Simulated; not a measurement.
Consider PPbS3 (P2_1/c).

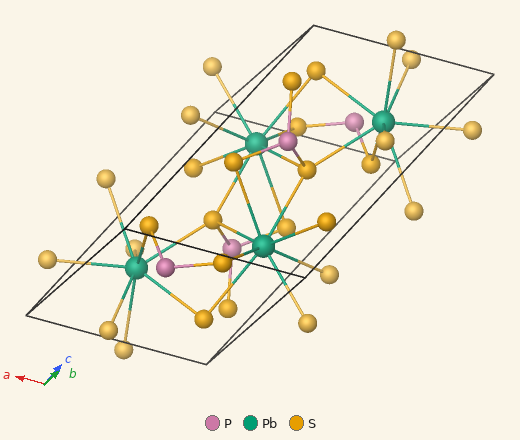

The structure (phosphorus pink, lead teal, sulfur orange). Some periodic images of atoms are drawn too.

```yaml
crystal:
  lattice:
    - [6.72013, 0.00000, 0.00000]
    - [0.00000, 7.54168, 0.00000]
    - [-6.44452, 0.00000, 9.40577]
  atoms:
    - { symbol: P, position: [0.37215, 0.39146, 0.93454] }
    - { symbol: P, position: [0.37215, 0.10854, 0.43454] }
    - { symbol: P, position: [0.62785, 0.60854, 0.06546] }
    - { symbol: P, position: [0.62785, 0.89146, 0.56546] }
    - { symbol: Pb, position: [0.28346, 0.87921, 0.74890] }
    - { symbol: Pb, position: [0.71654, 0.37921, 0.75110] }
    - { symbol: Pb, position: [0.71654, 0.12079, 0.25110] }
    - { symbol: Pb, position: [0.28346, 0.62079, 0.24890] }
    - { symbol: S, position: [0.77680, 0.80978, 0.46243] }
    - { symbol: S, position: [0.41051, 0.79993, 0.05935] }
    - { symbol: S, position: [0.41051, 0.70007, 0.55935] }
    - { symbol: S, position: [0.22320, 0.30978, 0.03757] }
    - { symbol: S, position: [0.13483, 0.49587, 0.74069] }
    - { symbol: S, position: [0.13483, 0.00413, 0.24069] }
    - { symbol: S, position: [0.58949, 0.20007, 0.94065] }
    - { symbol: S, position: [0.22320, 0.19022, 0.53757] }
    - { symbol: S, position: [0.86517, 0.50413, 0.25931] }
    - { symbol: S, position: [0.58949, 0.29993, 0.44065] }
    - { symbol: S, position: [0.86517, 0.99587, 0.75931] }
    - { symbol: S, position: [0.77680, 0.69022, 0.96243] }
```

The cell and positions are those that the Materials Project relaxed with its own functionals (PBE, PBE+U or r2SCAN), kept fixed. Spin-orbit coupling is left out unless a run names it. PAW set soft_2, made with PBE.

Gaps computed with an electronic-structure code without a self-energy: LDA 2.07 eV, LDA+SOC 1.81 eV and PBE0 3.67 eV. The mean ε∞ by LDA perturbation theory is 8.16.

Question: What gap should G0W0 on LDA give (2×2×2 mesh, 924 empty bands, screening to 90 eV, default PAW files)?

About 3.09 eV: on its mesh the run moves the gap from 2.25 eV by +0.84 eV. Among the scalar-relativistic levels given, PBE0 is nearest (+0.58 eV). One-shot corrections scale roughly with one over ε∞, here 0.12. Spin-orbit coupling is not in that value; its −0.26 eV at the LDA level would bring it to about 2.83 eV. Bands and cutoff are finite, so the gap is not at the basis limit. The miss can reach some tenths of an eV and take either sign; the mesh is an error of its own. The 2×2×2 mesh is coarse for this cell (its supercell is 13 Å along the shortest edge). The RPA ε∞ on it, from the LDA start, is 7.57, 7.90 and 8.13; such meshes misread the long-range screening, most where the gap is narrow. Where an edge is built on 6p states of lead, bismuth or thallium, scalar-relativistic gaps usually stand too wide, by a few tenths to over one eV. The many-body steps are scalar-relativistic: spin-orbit coupling is not in them.

Wall times in the study that this comes from, which may hold more runs than are used here (PPbS3, 20 atoms, cutoff 420 eV), all on 1 × NVIDIA GB200 (shared by up to 2 runs) with 24 threads of Arm Neoverse V2, shared host:

| run | level | k-mesh | empty bands | screening cutoff | frequencies | wall time |
| --- | --- | --- | --- | --- | --- | --- |
| SCF and bands | LDA | 4×4×4 | – | – | – | 3.9 s |
| G0W0 | LDA | 2×2×2 | 924 | 90 eV | contour deformation | 16 s |
| SCF and bands | LDA, spin-orbit | 4×4×4 | – | – | – | 4.5 s |
| dielectric response | LDA | 4×4×2 | – | – | – | 15 s |
| SCF and bands | PBE0 | 4×2×2 | – | – | – | 23 s |

[Paths, hosts, dates, memory and timing lines, banners, echoed tables and standing remarks are left out of the program output.]

[Logs are printed without paths, hosts, clocks, repeated set-up lines and the standing remarks that a program may print on its own settings, such as how far it seeks lower states.]

[Runs of the session that timed out or met a known fault of the program may be left out.]

[Cells called generated may have been cut or substituted from an entry of the Crystallography Open Database or the Materials Project.]

[Hosts, paths, dates, database ids (printed as entryN), source tags and the programs' standing remarks are cut or masked in the printed files.]
